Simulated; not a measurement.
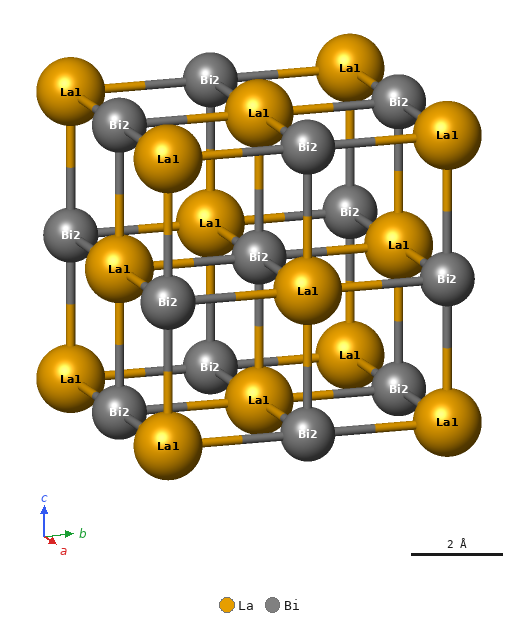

The structure (ball-and-stick view of the cell 4 times as large as that of the calculation, set on its symmetry axes, seen slightly off an axis; atoms are numbered from 1 in the order of the input). An atom can appear more than once, as a periodic image.

## Run report: LaBi, single-point calculation

LaBi (Fm-3m, 2 atoms in the cell), computed with DFT, LDA, PAW with the program's default frozen-core files, scalar-relativistic; levels and slopes on a fine mesh, independent-particle optical spectra, no spin polarisation.

The structure derives from an entry of the Crystallography Open Database. It belongs to a series of runs on one base structure; here: PAW files in place of LAPW. Figures and captions count atoms from 1; the log counts them from 0 in places.

Input file
```yaml
crystal:
  lattice:
    - [0.0, 3.25180491323, 3.25180491323]
    - [3.25180491323, 0.0, 3.25180491323]
    - [3.25180491323, 3.25180491323, 0.0]
  atoms:
    - { symbol: La, position: [0.0, 0.0, 0.0] }
    - { symbol: Bi, position: [0.5, 0.5, 0.5] }
kpoints:
  mp_grid: { grid: [10, 10, 10] }
scf:
  occupations: { method: fermi_dirac, width: 0.08 }
hamiltonian:
  xc: lda
  pseudopotentials: { kind: paw }
output:
  forces: true
  stress: true
  eigenvalues: true
  eigenstates:
    nscf_kmesh: { grid: [16, 16, 16] }
    de_dk: true
    e_range: [-14, 14]
  optics:
    e_range: [0, 25]
    de: 0.2
    sigma: 0.15
    bands: { spectra_wanted_up_to: 25 }
    nscf_kmesh: { grid: [16, 16, 16] }
    drude_damping: 0.05
checkpoint:
  write: ck
  write_wavefunctions: false
```

Machine: 1 thread of Arm Neoverse V1, 112 GiB of memory available, shared host.

Launch command:
```bash
dft run input.yaml --threads 1 --pin off --max-ram 3072MiB --backend cpu --events-out ev --progress --plain --runs-dir out
```

Log
```
Engine: dft, aarch64-unknown-linux-gnu
Pseudopotentials: kind: paw
Pseudopotential: La, paw, valence charge 11, recommended cutoff 420 eV (normal), La.paw
Pseudopotential: Bi, paw, valence charge 15, recommended cutoff 420 eV (normal), Bi.paw
Functional definition: SPW92
  exchange = slater_x
  correlation = pw_c
Crystal: 2 atoms, lattice volume = 68.771 Å³
Basis set: ecut = 420 eV, 1363 PW (Γ)
Bands: 17, of which v1, the nominal top of the filled ones, is band 13 counted from 1 (12 counted from 0)
Symmetry: 48 space group operations
Space group: Fm-3m (ITA 225), of the structure as read, at distance tolerance 4.1e-5 Å
k-points: 47 of 1000
Non-local potential: La, projectors of the file, l = 0: 3, l = 1: 2, l = 2: 2, l = 3: 3
Non-local potential: Bi, projectors of the file, l = 0: 2, l = 1: 2, l = 2: 2, l = 3: 2
PAW form: soft (Blöchl's): semilocal exchange-correlation on the pseudo side does not see the compensation charge
PAW frozen core: La, regenerated for the run's functional, and the local potential with it (the file was generated under x = pbe(κ = 0.804, μ = 0.2195149727645171), c = pbe(β = 0.06672455060314922))
PAW frozen core: Bi, regenerated for the run's functional, and the local potential with it (the file was generated under x = pbe(κ = 0.804, μ = 0.2195149727645171), c = pbe(β = 0.06672455060314922))
PAW one-centre angular grid: La, 590 points (default); XC on 64 Gauss nodes
PAW one-centre angular grid: Bi, 590 points (default); XC on 64 Gauss nodes
Initial density: superposition of atomic densities (neutral atoms: chi_scale 0, normalization atom), corrected by the library's trained network
Initial wavefunctions: pseudopotential atomic-orbital guess
Functional: x = slater, c = lda
SCF iter   1: F=—  HF=-18164.163882 eV  |F-HF|=—  |Δ(HF+E_count)|=         —  Δρ=3.42e-3  dr2=4.67e-3  ethr=1.77e-3  ⟨swp⟩=4.1  Hψ=3354  notcnv=0
preconditioner: auto → Kerker (q_TF=auto, 2.320 Å⁻¹)  [metal: Δε(μ)=0.080 eV  Ē_g=15.985 eV  σ=0.080 eV  W_gap=0.24  n_scr=14 (ndim 8)  ℏωp=21.9 eV  f_vac=0.000  D(μ)=0.27/eV (n_scr^D=0)]
SCF iter   2: F=—  HF=-18164.163767 eV  |F-HF|=—  |Δ(HF+E_count)|=   1.15e-4  Δρ=1.79e-3  dr2=1.12e-3  ethr=1.80e-5  ⟨swp⟩=2.0  Hψ=1975  notcnv=0
SCF iter   3: F=—  HF=-18164.163580 eV  |F-HF|=—  |Δ(HF+E_count)|=   1.87e-4  Δρ=2.40e-4  dr2=5.86e-5  ethr=4.33e-6  ⟨swp⟩=2.3  Hψ=1290  notcnv=0
SCF iter   4: F=—  HF=-18164.163568 eV  |F-HF|=—  |Δ(HF+E_count)|=   1.18e-5  Δρ=8.00e-5  dr2=5.11e-6  ethr=2.25e-7  ⟨swp⟩=2.2  Hψ=1257  notcnv=0
SCF iter   5: F=—  HF=-18164.163582 eV  |F-HF|=—  |Δ(HF+E_count)|=   1.36e-5  Δρ=2.34e-5  dr2=6.11e-7  ethr=1.96e-8  ⟨swp⟩=2.0  Hψ=1159  notcnv=0
SCF iter   6: F=—  HF=-18164.163581 eV  |F-HF|=—  |Δ(HF+E_count)|=   4.42e-7  Δρ=9.55e-6  dr2=1.01e-7  ethr=2.35e-9  ⟨swp⟩=2.3  Hψ=1122  notcnv=0
SCF iter   7: F=—  HF=-18164.163581 eV  |F-HF|=—  |Δ(HF+E_count)|=   2.20e-8  Δρ=2.02e-6  dr2=2.09e-9  ethr=3.88e-10  ⟨swp⟩=2.6  Hψ=1262  notcnv=0
SCF iter   8: F=—  HF=-18164.163581 eV  |F-HF|=—  |Δ(HF+E_count)|=  1.13e-10  Δρ=4.06e-7  dr2=8.00e-11  ethr=8.04e-12  ⟨swp⟩=2.0  Hψ=1387  notcnv=0
SCF iter   9: F=-18164.163581 eV  HF=-18164.163581 eV  |F-HF|=3.64e-12  |Δ(HF+E_count)|=  2.55e-11  Δρ=6.57e-8  dr2=2.51e-12  ethr=1.00e-12  ⟨swp⟩=6.7  Hψ=4105  notcnv=0
SCF 1 converged in 9 iterations: F = -18164.163581 eV  dr2 = 2.51e-12
  greatest PAW one-centre occupation: 0.986 electrons in one spin orbital (limit 2), on the Bi atom at site 1 (counted from 0), in its partial waves of l = 2
NSCF: frozen V_eff on 145 k-points
Optics k sum: 0 of 145 k-points
Optics k sum: 8 of 145 k-points
Optics k sum: 15 of 145 k-points
Optics k sum: 22 of 145 k-points
Optics k sum: 29 of 145 k-points
Optics k sum: 37 of 145 k-points
Optics k sum: 44 of 145 k-points
Optics k sum: 51 of 145 k-points
Optics k sum: 58 of 145 k-points
Optics k sum: 66 of 145 k-points
Optics k sum: 73 of 145 k-points
Optics k sum: 80 of 145 k-points
Optics k sum: 87 of 145 k-points
Optics k sum: 95 of 145 k-points
Optics k sum: 102 of 145 k-points
Optics k sum: 109 of 145 k-points
Optics k sum: 116 of 145 k-points
Optics k sum: 124 of 145 k-points
Optics k sum: 131 of 145 k-points
Optics k sum: 138 of 145 k-points
Optics k sum: 145 of 145 k-points
Optics k sum: 0 of 145 k-points
Optics k sum: 8 of 145 k-points
Optics k sum: 15 of 145 k-points
Optics k sum: 22 of 145 k-points
Optics k sum: 29 of 145 k-points
Optics k sum: 37 of 145 k-points
Optics k sum: 44 of 145 k-points
Optics k sum: 51 of 145 k-points
Optics k sum: 58 of 145 k-points
Optics k sum: 66 of 145 k-points
Optics k sum: 73 of 145 k-points
Optics k sum: 80 of 145 k-points
Optics k sum: 87 of 145 k-points
Optics k sum: 95 of 145 k-points
Optics k sum: 102 of 145 k-points
Optics k sum: 109 of 145 k-points
Optics k sum: 116 of 145 k-points
Optics k sum: 124 of 145 k-points
Optics k sum: 131 of 145 k-points
Optics k sum: 138 of 145 k-points
Optics k sum: 145 of 145 k-points
Optics k sum: 0 of 145 k-points
Optics k sum: 8 of 145 k-points
Optics k sum: 15 of 145 k-points
Optics k sum: 22 of 145 k-points
Optics k sum: 29 of 145 k-points
Optics k sum: 37 of 145 k-points
Optics k sum: 44 of 145 k-points
Optics k sum: 51 of 145 k-points
Optics k sum: 58 of 145 k-points
Optics k sum: 66 of 145 k-points
Optics k sum: 73 of 145 k-points
Optics k sum: 80 of 145 k-points
Optics k sum: 87 of 145 k-points
Optics k sum: 95 of 145 k-points
Optics k sum: 102 of 145 k-points
Optics k sum: 109 of 145 k-points
Optics k sum: 116 of 145 k-points
Optics k sum: 124 of 145 k-points
Optics k sum: 131 of 145 k-points
Optics k sum: 138 of 145 k-points
Optics k sum: 145 of 145 k-points
NSCF: frozen V_eff on 145 k-points
output.optics: what the bands over the 60 summed would add to eps1, eps2 and the energy-loss function is held between a lower and an upper bound (6 Lanczos steps). eps1, eps2 and their loss function (loss_summed_bands) are given on every row as the summed bands alone make them. Along an axis, on a row where the two bounds hold the loss function to about 1 % of the greater of itself and 0.5 % of |1/eps|, its cell (loss_completed) is given, with the completed eps1 and eps2 that it is formed of (a cell that is left empty reads nan in the table and null in the record). The two bounds hold it so along every axis on all 125 rows up to 25.000 eV. The run works to bound the rows up to 25.000 eV and no higher ones: a peak of the loss function over that energy may be left empty with no warning. To have the run work for it, set output.optics.bands.spectra_wanted_up_to to a higher energy. perfect_screening_sum, loss_f_sum_n_eff and, beside carriers, perfect_screening_limit are those of loss_summed_bands: over the bounded function the two sums would run over rows that are not all bounded, and lack what the bands left out lay past the top of the energy grid. Bounded is said of the bands left out alone, which are those that the basis at basis.ecutwfc holds: it says nothing of that cutoff, of the k-point mesh, of what the sum inside its cells errs by (eps2_relative_error), of the factors of all_electron_strengths, nor of how far the SCF is converged. The bands left out are taken at the k-points, and what their mean over the points' cells stands off that by is in neither bound: the run's estimate of it, which the test of a row counts in, is 0.02 % of |eps| at the most among the values given; where the mean stood off by over 0.5 % the points' spread read 0.1 to 3 times that
SCF converged after 9 iterations
Free energy (F): -18164.163581 eV
Harris-Foulkes:  -18164.163581 eV  (|F-HF|=3.64e-12)
Internal energy: -18164.157031 eV  (E = F + TS)
E sigma→0 (E₀):  -18164.160306 eV
Entropy (-TS):   -0.006551 eV (-3.275 meV/atom)
Fermi energy:    10.378305 eV
--- Per-component energies (eV) ---
  E_band       = -138.836242
  E_kinetic    = 498.114607
  E_local      = -1916.304627  (includes V_loc(G=0)·N_el)
  E_nonlocal   = 660.802740
  E_hartree    = 633.957207
  E_xc         = -288.963435
  E_vxc        = -292.391368  (∫ρ·V_xc dr)
  E_paw        = -15597.789708  (= ΣΔE_a)
  E_vpaw       = -356.971423  (= ΣTr[D̂ρ^β])
  E_aug_tail   = -0.000542  (compensation charges beyond the density's cutoff)
  E_ewald      = -2154.291103
  E_core_change = 0.317832  (= ΣΔE_core)
  E_smearing   = -0.006551  (= −TS)
  E_closure    = 0.000000  (closes the sum)
  Σ components = -18164.163581   (vs F -18164.163581, Δ=0.00e0)
--- Forces (eV/Å), atoms counted from 1 ---
  atom   1  La    -0.00000000    -0.00000000     0.00000000
  atom   2  Bi     0.00000000    -0.00000000    -0.00000000
  max |Σ_I F_I| component: 1.58e-28 eV/Å
--- Stress (GPa, compression-positive) ---
       -0.048780      -0.000000      -0.000000
       -0.000000      -0.048780      -0.000000
       -0.000000       0.000000      -0.048780
  P = ⅓ Tr σ = -0.0488 GPa (-0.488 kbar)
--- Band table (eV; the first three rows and the last of 47) ---
  k-point 0: bands = ["-22.2693", "-11.2652", "-11.2652", "-11.2071", "-11.2071", "-11.2071", "-5.8539", "-5.8539", "-5.8539", "-0.2496", "10.6023", "10.6023", "10.6023", "11.5787", "11.5787", "11.5787", "12.0877"]
  k-point 1: bands = ["-22.2674", "-11.2673", "-11.2673", "-11.2071", "-11.2065", "-11.2065", "-5.8961", "-5.8497", "-5.8497", "-0.1475", "9.9484", "10.2590", "10.2590", "11.5851", "11.6890", "11.6890", "12.2036"]
  k-point 2: bands = ["-22.2626", "-11.2728", "-11.2728", "-11.2070", "-11.2047", "-11.2047", "-6.0017", "-5.8386", "-5.8386", "0.1243", "8.8558", "9.6487", "9.6487", "11.5909", "11.9124", "11.9124", "12.3419"]
  k-point 46: bands = ["-22.2465", "-11.2750", "-11.2519", "-11.2061", "-11.2005", "-11.1937", "-6.0504", "-6.0040", "-5.9570", "0.4262", "8.6532", "8.8462", "9.0331", "11.6765", "12.0992", "12.2979", "12.3161"]
--- Fermi surface from the table of eigenstates, both spin states counted (twice the sheets' area in a run without spin) ---
  How far the three rows differ hints at the mesh's error and does not bound it.
  reading                E - E_F (eV)   area (Å⁻²)  resistivity times mean free path along x, y, z (Ω·m²), under one mean free path over the surface
  by tetrahedra                0.0094        2.717  1.1251e-14  1.1251e-14  1.1251e-14
  by the states' slopes        0.0030        3.193  9.5743e-15  9.5743e-15  9.5743e-15
  on every second point        0.0249        1.019  3.0011e-14  3.0011e-14  3.0011e-14
```

Results in brief

| quantity | value |
| --- | --- |
| outcome | converged |
| space group (tolerance 0.01 Å) | Fm-3m (225) |
| electrons treated | 26 |
| free energy | −18164.1636 eV |
| Fermi energy | 10.378 eV |
| pressure | −0.05 GPa |
| largest force (length of the vector) | under 0.001 eV/Å |
| wall time | 3.6 min |
| peak memory | 1.7 GiB |

The program warns: the optical spectrum is taken on partly filled bands. Spin–orbit coupling is left out, which matters for Bi.
